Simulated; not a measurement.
## Single-point calculation, with input and output: La2NiO4

- system: La2NiO4 (7 atoms in the cell)
- method: DFT PBEsol+U, scalar-relativistic, plane waves, PAW, Ueff = 7 eV on Ni d, spin-polarised

The structure derives from an entry of the Crystallography Open Database. Figures and captions count atoms from 1; the log counts them from 0 in places.

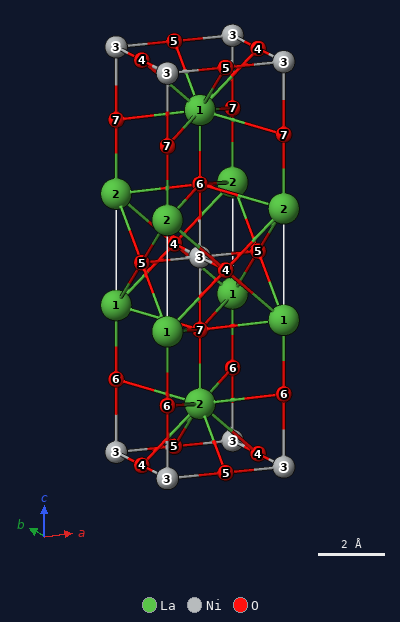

**Figure 1.** The structure as given in the input (ball-and-stick view of the cell 2 times as large as that of the calculation, set on its symmetry axes, seen slightly off an axis; atoms are numbered from 1 in the order of the input). An atom can appear more than once, as a periodic image.

**Results in brief**

- outcome: converged
- space group (tolerance 0.01 Å): I4/mmm (139)
- electrons treated: 64
- free energy: −20377.4606 eV
- Fermi energy: 13.309 eV
- gap on the k-point mesh: 0.14 eV
- net moment of the cell: 2.00 μB
- integrated absolute moment: 2.04 μB
- pressure: −4.58 GPa
- largest force (length of the vector): 0.319 eV/Å
- hardware: 8 threads of Intel Xeon (Sapphire Rapids), 64 GiB of memory available, shared host
- wall time: 4.8 s (CPU time 31 s)
- peak memory: 0.87 GiB

**Remarks**

The electronic state found may not be the lowest one.

**The input**
```yaml
crystal:
  lattice:
    - [-1.94443832, 1.94443832, 6.3625674]
    - [1.94443832, -1.94443832, 6.3625674]
    - [1.94443832, 1.94443832, -6.3625674]
  atoms:
    - { symbol: La, position: [0.3625, 0.3625, 0.0] }
    - { symbol: La, position: [0.6375, 0.6375, 0.0] }
    - { symbol: Ni, position: [0.0, 0.0, 0.0], spin: 2.0 }
    - { symbol: O, position: [0.5, 0.0, 0.5] }
    - { symbol: O, position: [0.0, 0.5, 0.5] }
    - { symbol: O, position: [0.1797, 0.1797, 0.0] }
    - { symbol: O, position: [0.8203, 0.8203, 0.0] }
basis:
  ecutwfc: 420
kpoints:
  mp_grid: { grid: [6, 6, 6] }
hamiltonian:
  xc: pbesol
  hubbard: { sites: [{ species: Ni, l: d, u_eff: 7.0 }] }
scf:
  occupations: { method: gaussian, width: 0.1 }
  lower_state_search: "off"
output:
  forces: true
  stress: true
  eigenvalues: true
  populations: true
magnetization:
  spin_polarized: true
```

Run as:
```bash
dft run input.yaml --threads 8 --pin off --max-ram 14336MiB --backend cpu --events-out ev --progress --plain --runs-dir out
```

**The program's output**
```
basis.fft_grid_basis auto: the FFT boxes are laid along the combinations [[1, 0, 1], [0, 1, 1], [0, 0, 1]] of the cell's own vectors, 3.889, 3.889 and 6.931 Å long. The dense box has 27×27×48 points. Along the cell's own vectors, as sized, it would have 48×48×48, 3.16 times as many. Of the 16 symmetry operations that the crystal satisfies within crystal.symmetry.tolerance (time reversal apart; of a slab, those that keep its plane) the dense box along the cell's own vectors carries 16, and the one as laid loses 12 of those. basis.fft_grid_basis: typed keeps the cell's own vectors: state it where this run's energies or levels are differenced outside the engine with another run's, or held beside a run that keeps those vectors.
La: projections on atomic orbitals take those of the free atom [Kr 4d10] 4f0 5s2 5p6 5d1 6s2, of charge +0.00 (hamiltonian.pseudopotentials.projection_atoms); the dataset's partial waves leave at most 1.9e-5 of an orbital's norm unspanned inside its sphere
Ni: projections on atomic orbitals take those of the free atom [Ne] 3s2 3p6 3d8 4s2, of charge +0.00 (hamiltonian.pseudopotentials.projection_atoms); the dataset's partial waves leave at most 1.6e-6 of an orbital's norm unspanned inside its sphere
O: projections on atomic orbitals take those of the free atom [He] 2s2 2p4, of charge +0.00 (hamiltonian.pseudopotentials.projection_atoms); the dataset's partial waves leave at most 1.9e-8 of an orbital's norm unspanned inside its sphere
Engine: dft, x86_64-unknown-linux-gnu
Pseudopotentials: kind: paw
Pseudopotential: La, paw, valence charge 11, recommended cutoff 420 eV (normal), La.paw
Pseudopotential: Ni, paw, valence charge 18, recommended cutoff 420 eV (normal), Ni.paw
Pseudopotential: O, paw, valence charge 6, recommended cutoff 420 eV (normal), O.paw
Functional definition: PBEsol
  exchange = pbesol_x
  correlation = pbesol_c
Crystal: 7 atoms, lattice volume = 96.223 Å³
Basis set: ecut = 420 eV, 1921 PW (Γ), FFT grids on a1+a3, a2+a3, a3, exchange–correlation on 54×54×96 points (8 copies of the dense FFT grid, shifted against one another)
Bands: 40, of which v1, the nominal top of the filled ones, is band 32 counted from 1 (31 counted from 0)
Symmetry: 16 space group operations
Space group: I4/mmm (ITA 139), of the structure as read, at distance tolerance 4.6e-5 Å
Magnetic group: BNS 139.531 (UNI 1191), of the structure as read, at distance tolerance 4.6e-5 Å
k-points: 30 of 216
Non-local potential: La, projectors of the file, l = 0: 3, l = 1: 2, l = 2: 2, l = 3: 3
Non-local potential: Ni, projectors of the file, l = 0: 3, l = 1: 2, l = 2: 3, l = 3: 1
Non-local potential: O, projectors of the file, l = 0: 2, l = 1: 2, l = 2: 1
PAW form: soft (Blöchl's): semilocal exchange-correlation on the pseudo side does not see the compensation charge
PAW frozen core: La, regenerated for the run's functional, and the local potential with it (the file was generated under x = pbe(κ = 0.804, μ = 0.2195149727645171), c = pbe(β = 0.06672455060314922))
PAW frozen core: Ni, regenerated for the run's functional, and the local potential with it (the file was generated under x = pbe(κ = 0.804, μ = 0.2195149727645171), c = pbe(β = 0.06672455060314922))
PAW frozen core: O, regenerated for the run's functional, and the local potential with it (the file was generated under x = pbe(κ = 0.804, μ = 0.2195149727645171), c = pbe(β = 0.06672455060314922))
PAW one-centre angular grid: La, 590 points (default); XC on 64 Gauss nodes
PAW one-centre angular grid: Ni, 590 points (default); XC on 64 Gauss nodes
PAW one-centre angular grid: O, 110 points (default); XC on 64 Gauss nodes
Initial density: superposition of atomic densities (chi_scale 0.1, normalization cell, long waves kept (reshape's long-wave potential 0.06 eV rms))
Starting moments: Σ|m| = 2 μB on 1 of 7 sites
Initial wavefunctions: pseudopotential atomic-orbital guess
Functional: x = pbesol(κ = 0.804, μ = 0.12345679012345678), c = pbesol(β = 0.046)
SCF iter   1: F=—  HF=-20377.457199 eV  |F-HF|=—  |Δ(HF+E_count)|=         —  Δρ=1.43e-1 (↑4.90e-2 ↓1.43e-1)  dr2=2.24e1  dr2_m=3.44e0  M=0.955 μB ∫|m|=0.972 μB  β_m=0.30  ethr=3.10e-3  ⟨swp⟩=4.1  Hψ=8156  notcnv=0
preconditioner: auto → Kerker (q_TF=auto, 2.549 Å⁻¹)  [metal: Δε(μ)=0.023 eV  Ē_g=10.227 eV  σ=0.100 eV  W_gap=0.13  n_scr=32 (ndim 8)  ℏωp=27.3 eV  f_vac=0.000  D(μ)=2.60/eV (n_scr^D=20)]
spin=Collinear: Kerker preconditioning applied to the charge; magnetization (m = ρ↑ − ρ↓) channel mixes plain (no charge-response kernel on spin).
SCF iter   2: F=—  HF=-20375.426491 eV  |F-HF|=—  |Δ(HF+E_count)|=    2.03e0  Δρ=3.47e-2 (↑3.47e-2 ↓3.32e-2)  dr2=1.17e0  dr2_m=4.47e-1  M=1.704 μB ∫|m|=1.801 μB  β_m=0.30  ethr=3.10e-3  ⟨swp⟩=3.9  Hψ=5727  notcnv=0  defer=126
Mixer restart at iter 2: flushing history
spin-set hold released at iteration 2 (the charge has settled, or the pull on large starting moments outlasts its swing): the magnetisation degrees of freedom join the quasi-Newton model from the next iteration; the mixer history was flushed
SCF iter   3: F=—  HF=-20376.055434 eV  |F-HF|=—  |Δ(HF+E_count)|=   6.29e-1  Δρ=2.64e-2 (↑1.63e-2 ↓2.64e-2)  dr2=4.79e-1  dr2_m=2.14e-1  M=1.806 μB ∫|m|=1.851 μB  β_m=0.56  ethr=1.83e-3  ⟨swp⟩=3.2  Hψ=5360  notcnv=0  defer=124
SCF iter   4: F=—  HF=-20377.409404 eV  |F-HF|=—  |Δ(HF+E_count)|=    1.35e0  Δρ=2.74e-2 (↑9.51e-3 ↓2.74e-2)  dr2=8.35e-1  dr2_m=8.96e-2  M=1.972 μB ∫|m|=2.022 μB  β_m=0.55  ethr=7.49e-4  ⟨swp⟩=4.4  Hψ=4884  notcnv=0  defer=109
SCF iter   5: F=—  HF=-20377.477338 eV  |F-HF|=—  |Δ(HF+E_count)|=   6.79e-2  Δρ=1.25e-2 (↑4.08e-3 ↓1.25e-2)  dr2=1.68e-1  dr2_m=4.40e-2  M=1.980 μB ∫|m|=2.029 μB  β_m=0.77  ethr=7.49e-4  ⟨swp⟩=3.4  Hψ=4862  notcnv=0  defer=113
SCF iter   6: F=—  HF=-20377.474944 eV  |F-HF|=—  |Δ(HF+E_count)|=   2.39e-3  Δρ=6.32e-3 (↑3.54e-3 ↓6.32e-3)  dr2=7.87e-2  dr2_m=5.49e-3  M=1.994 μB ∫|m|=2.038 μB  β_m=0.71  ethr=2.63e-4  ⟨swp⟩=3.3  Hψ=4315  notcnv=0  defer=151
SCF iter   7: F=—  HF=-20377.460336 eV  |F-HF|=—  |Δ(HF+E_count)|=   1.46e-2  Δρ=1.22e-3 (↑1.22e-3 ↓1.16e-3)  dr2=4.85e-3  dr2_m=1.66e-4  M=1.996 μB ∫|m|=2.036 μB  β_m=0.85  ethr=1.23e-4  ⟨swp⟩=2.7  Hψ=3780  notcnv=0  defer=151
SCF iter   8: F=—  HF=-20377.460422 eV  |F-HF|=—  |Δ(HF+E_count)|=   8.58e-5  Δρ=1.30e-3 (↑4.69e-4 ↓1.30e-3)  dr2=1.46e-3  dr2_m=2.69e-4  M=1.998 μB ∫|m|=2.037 μB  β_m=0.91  ethr=7.57e-6  ⟨swp⟩=2.0  Hψ=4027  notcnv=0  defer=150
SCF iter   9: F=—  HF=-20377.460659 eV  |F-HF|=—  |Δ(HF+E_count)|=   2.37e-4  Δρ=5.06e-4 (↑4.00e-4 ↓5.06e-4)  dr2=5.90e-4  dr2_m=2.65e-5  M=1.998 μB ∫|m|=2.038 μB  β_m=0.75  ethr=2.28e-6  ⟨swp⟩=2.0  Hψ=3791  notcnv=0  defer=150
SCF iter  10: F=—  HF=-20377.460593 eV  |F-HF|=—  |Δ(HF+E_count)|=   6.58e-5  Δρ=1.48e-4 (↑1.29e-4 ↓1.48e-4)  dr2=4.89e-5  dr2_m=6.89e-6  M=1.998 μB ∫|m|=2.038 μB  β_m=0.88  ethr=9.22e-7  ⟨swp⟩=2.0  Hψ=3532  notcnv=0  defer=150
SCF iter  11: F=—  HF=-20377.460617 eV  |F-HF|=—  |Δ(HF+E_count)|=   2.37e-5  Δρ=3.28e-5 (↑3.15e-5 ↓3.28e-5)  dr2=1.08e-5  dr2_m=3.06e-8  M=1.998 μB ∫|m|=2.038 μB  β_m=0.94  ethr=7.64e-8  ⟨swp⟩=2.2  Hψ=4124  notcnv=0  defer=150
SCF iter  12: F=—  HF=-20377.460616 eV  |F-HF|=—  |Δ(HF+E_count)|=   1.10e-6  Δρ=1.25e-5 (↑1.20e-5 ↓1.25e-5)  dr2=2.68e-6  dr2_m=1.97e-8  M=1.998 μB ∫|m|=2.038 μB  β_m=0.97  ethr=1.68e-8  ⟨swp⟩=2.5  Hψ=3682  notcnv=0  defer=150
SCF iter  13: F=—  HF=-20377.460615 eV  |F-HF|=—  |Δ(HF+E_count)|=   6.20e-7  Δρ=6.20e-6 (↑6.20e-6 ↓4.50e-6)  dr2=2.68e-7  dr2_m=9.71e-9  M=1.998 μB ∫|m|=2.038 μB  β_m=0.98  ethr=4.19e-9  ⟨swp⟩=2.0  Hψ=3376  notcnv=0  defer=150
SCF iter  14: F=—  HF=-20377.460615 eV  |F-HF|=—  |Δ(HF+E_count)|=   3.56e-8  Δρ=1.26e-5 (↑9.38e-6 ↓1.26e-5)  dr2=2.55e-7  dr2_m=5.79e-9  M=1.997 μB ∫|m|=2.038 μB  β_m=0.78  ethr=1.56e-10  ⟨swp⟩=15.9  Hψ=13513  notcnv=0
SCF iter  15: F=-20377.460615 eV  HF=-20377.460615 eV  |F-HF|=3.02e-9  |Δ(HF+E_count)|=   7.83e-8  Δρ=1.88e-6 (↑1.79e-6 ↓1.88e-6)  dr2=8.42e-9  dr2_m=6.05e-10  M=1.997 μB ∫|m|=2.038 μB  ethr=1.56e-10  ⟨swp⟩=3.4  Hψ=9591  notcnv=0
SCF 1 converged in 15 iterations: F = -20377.460615 eV  dr2 = 8.42e-9
  greatest PAW one-centre occupation: 1.002 electrons in one spin orbital (limit 2), on the Ni atom at site 2 (counted from 0), in its partial waves of l = 1
```

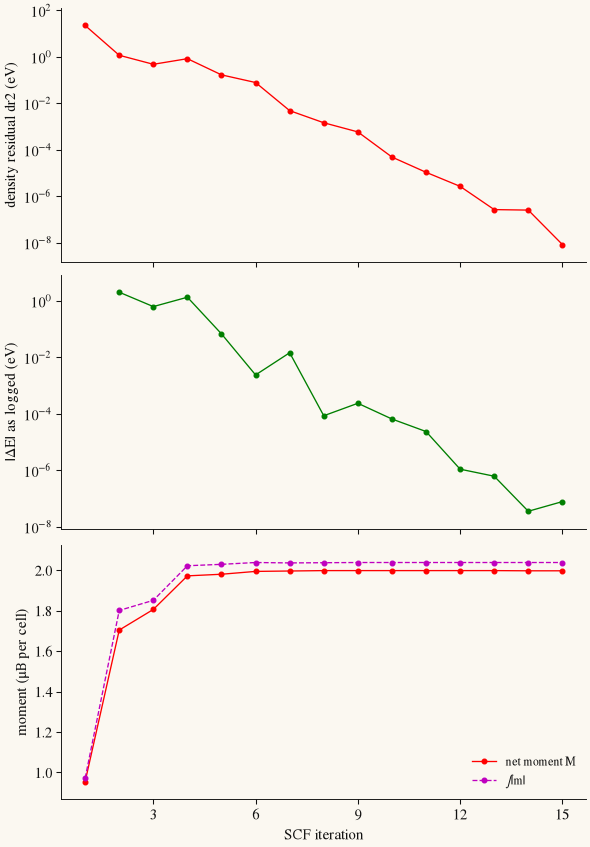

**Figure 2.** Convergence of the self-consistent field: density residual dr2, size of the energy change and magnetic moment against the SCF iteration. The residual falls almost steadily, with no more than small rises. The net moment goes from 1.0 to 2.0 μB per cell.

```
SCF converged after 15 iterations
Magnetization: 1.9975 μB (32.9987 up, 31.0013 down)
Absolute magnetization: 2.0377 μB (∫|ρ↑−ρ↓|, with the PAW one-centre terms)
Spin contamination: 0.0047 ħ² per cell (⟨S²⟩ above its minimum at these occupations)
Per-site moments (μB) at R_I (Å): [(0.0021677700039936373, 0.9595387895939999), (0.0021677700039937978, 0.9595387895940002), (1.6714328754249939, 0.8020808070000001), (0.06965338897317382, 0.8020808070000001), (0.0696533889731742, 0.8020808070000001), (0.0417681512920401, 0.9432665234685), (0.04176815129204045, 0.9432665234685)]
Free energy (F): -20377.460615 eV
Harris-Foulkes:  -20377.460615 eV  (|F-HF|=3.02e-9)
Internal energy: -20377.460094 eV  (E = F + TS)
E sigma→0 (E₀):  -20377.460355 eV
Entropy (-TS):   -0.000522 eV (-0.075 meV/atom)
Fermi energy:    13.309148 eV
--- Per-component energies (eV) ---
  E_band       = -367.254845
  E_kinetic    = 1355.668869
  E_local      = -7251.623229  (includes V_loc(G=0)·N_el)
  E_nonlocal   = 1030.080748
  E_hartree    = 3048.278209
  E_xc         = -652.136254
  E_vxc        = -777.223536  (∫ρ·V_xc dr)
  E_hubbard    = 1.060078  (on-site DFT+U / exact-exchange correction)
  E_vhub       = -26.702639  (the Hubbard potential's part of the band-sum identity)
  E_paw        = -12861.561594  (= ΣΔE_a)
  E_vpaw       = -794.022033  (= ΣTr[D̂ρ^β])
  E_aug_tail   = 0.010140  (compensation charges beyond the density's cutoff)
  E_ewald      = -5047.914519
  E_core_change = 0.677459  (= ΣΔE_core)
  E_smearing   = -0.000522  (= −TS)
  E_closure    = 0.000000  (closes the sum)
  Σ components = -20377.460615   (vs F -20377.460615, Δ=0.00e0)
--- Forces (eV/Å), atoms counted from 1 ---
  atom   1  La     0.00000000     0.00000000     0.31864825
  atom   2  La    -0.00000000    -0.00000000    -0.31864825
  atom   3  Ni    -0.00000000     0.00000000     0.00000000
  atom   4  O      0.00000000     0.00000000    -0.00000000
  atom   5  O      0.00000000     0.00000000    -0.00000000
  atom   6  O      0.00000000    -0.00000000    -0.05342111
  atom   7  O     -0.00000000    -0.00000000     0.05342111
  max |Σ_I F_I| component: 8.33e-17 eV/Å
--- Stress (GPa, compression-positive) ---
       -3.189474       0.000000       0.000000
        0.000000      -3.189474      -0.000000
       -0.000000       0.000000      -7.357692
  P = ⅓ Tr σ = -4.5789 GPa (-45.789 kbar)
--- Band table (eV; the first three rows and the last of 60) ---
  k-point 0 ↑: bands = ["-91.9903", "-52.6398", "-52.4496", "-52.4496", "-19.3550", "-19.1612", "-6.8629", "-5.3300", "-5.2272", "-5.0383", "-2.8174", "-2.8174", "-2.7688", "-2.7688", "-2.1548", "-1.5890", "5.4900", "6.3527", "6.3527", "6.4089", "6.6792", "7.4832", "7.4832", "7.8412", "8.7653", "9.2435", "9.6419", "9.6419", "9.7674", "9.7674", "10.5526", "10.5526", "10.8835", "14.0652", "14.9140", "14.9609", "15.3819", "15.4689", "15.5423", "15.5423"]
  k-point 1 ↑: bands = ["-91.9903", "-52.6398", "-52.4496", "-52.4496", "-19.3125", "-19.1483", "-6.6140", "-5.5794", "-5.4239", "-5.2692", "-2.9934", "-2.6809", "-2.6149", "-2.4627", "-2.0232", "-1.8133", "5.3078", "5.4544", "6.0469", "6.0689", "6.2101", "7.0105", "8.1375", "8.7977", "9.2226", "9.2730", "9.4532", "9.4547", "9.7651", "9.8977", "10.0608", "10.8763", "10.9710", "14.5105", "15.0474", "15.3218", "15.4646", "15.5539", "15.5703", "15.6188"]
  k-point 2 ↑: bands = ["-91.9904", "-52.6397", "-52.4498", "-52.4498", "-19.2299", "-19.1229", "-6.1232", "-5.7447", "-5.6324", "-5.3679", "-3.3231", "-2.8659", "-2.4933", "-2.3855", "-2.2764", "-1.9433", "4.3678", "4.6174", "5.5663", "5.9086", "6.0122", "6.4950", "8.8853", "8.9709", "9.1167", "9.5291", "9.6318", "9.9280", "10.0260", "10.2560", "10.6169", "10.8840", "12.2845", "15.1594", "15.2174", "15.3993", "15.4359", "15.5044", "15.5149", "15.5750"]
  k-point 29 ↓: bands = ["-89.8093", "-50.5093", "-50.3204", "-50.3204", "-19.2595", "-19.2558", "-6.6474", "-5.4762", "-4.7017", "-4.5945", "-2.9567", "-2.9567", "-2.6158", "-2.6158", "-2.0157", "-1.9136", "7.4122", "7.4122", "7.5099", "7.5886", "7.5886", "8.4180", "8.8874", "9.2866", "9.2866", "9.3705", "9.9112", "10.2854", "10.2854", "10.7286", "10.7286", "13.3547", "14.5908", "14.9989", "15.2184", "15.3680", "15.4811", "15.5103", "15.5700", "15.5700"]
Occupation matrices written to [file]
--- Löwdin populations: 7 sites ---
  site symbol       q [e]    m [muB]
     0     La     10.1451    -0.0007
     1     La     10.1451    -0.0007
     2     Ni     16.7001     1.6969
     3      O      6.7433     0.1028
     4      O      6.7433     0.1028
     5      O      6.6490     0.0458
     6      O      6.6490     0.0458
  spilling = 0.003516 (of n_electrons = 64.000000)
```

**File populations.tsv**
```
# site	symbol	l	j	q_up	q_dn
# orbitals = lowdin
# n_electrons = 64.000000
# spilling = 0.003516
# projection_atom_La: [Kr 4d10] 4f0 5s2 5p6 5d1 6s2
# projection_atom_Ni: [Ne] 3s2 3p6 3d8 4s2
# projection_atom_O: [He] 2s2 2p4
0	La	0_5S	-	0.960046	0.959830
0	La	0_6S	-	0.181160	0.182097
0	La	1_5P	-	2.969986	2.969150
0	La	2_5D	-	0.817107	0.819615
0	La	3_4F	-	0.143919	0.142231
1	La	0_5S	-	0.960046	0.959830
1	La	0_6S	-	0.181160	0.182097
1	La	1_5P	-	2.969986	2.969150
1	La	2_5D	-	0.817107	0.819615
1	La	3_4F	-	0.143919	0.142231
2	Ni	0_3S	-	0.995269	0.995377
2	Ni	0_4S	-	0.231408	0.214026
2	Ni	1_3P	-	2.997736	2.997335
2	Ni	2_3D	-	4.974058	3.294859
3	O	0_2S	-	0.877511	0.859742
3	O	1_2P	-	2.545575	2.460494
4	O	0_2S	-	0.877511	0.859742
4	O	1_2P	-	2.545575	2.460494
5	O	0_2S	-	0.877055	0.871549
5	O	1_2P	-	2.470350	2.430048
6	O	0_2S	-	0.877055	0.871549
6	O	1_2P	-	2.470350	2.430048
```

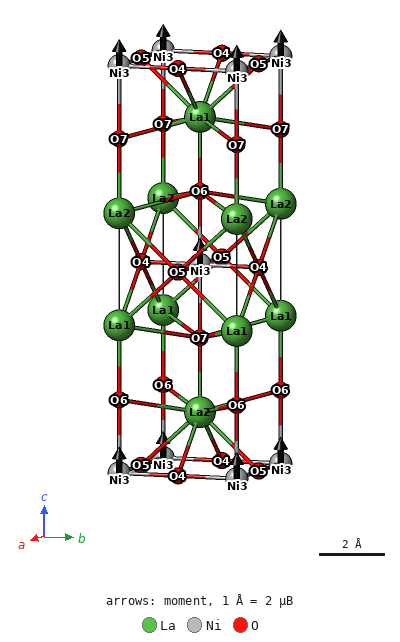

**Figure 3.** Magnetic moments of the sites as black arrows (ball-and-stick view of the cell 2 times as large as that of the calculation, set on its symmetry axes, seen slightly off an axis; atoms are numbered from 1 in the order of the input); small moments hardly show. The run is collinear, so the axis drawn is arbitrary. Site moments: Ni3 (1.67 μB); O4, O5 (0.07 μB). They are counted near the atoms and needn't add up to the moment of the cell.

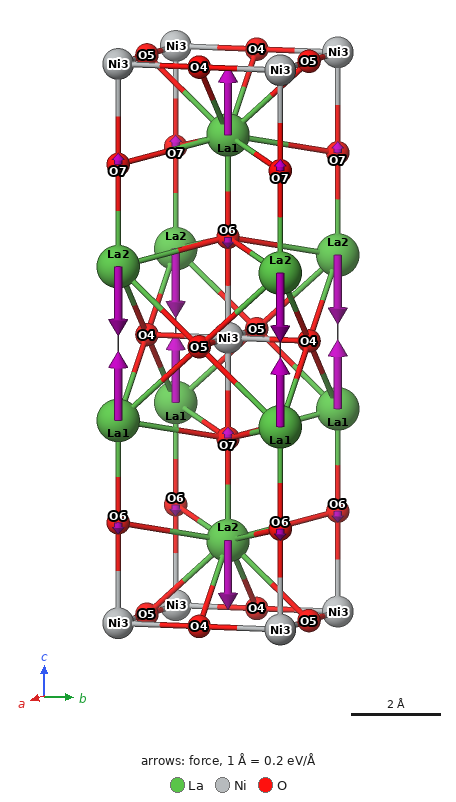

**Figure 4.** Forces on the atoms as pink arrows (ball-and-stick view of the cell 2 times as large as that of the calculation, set on its symmetry axes, seen slightly off an axis; atoms are numbered from 1 in the order of the input). The largest act on La1, La2 (0.32 eV/Å). The geometry is not a stationary point of this energy.
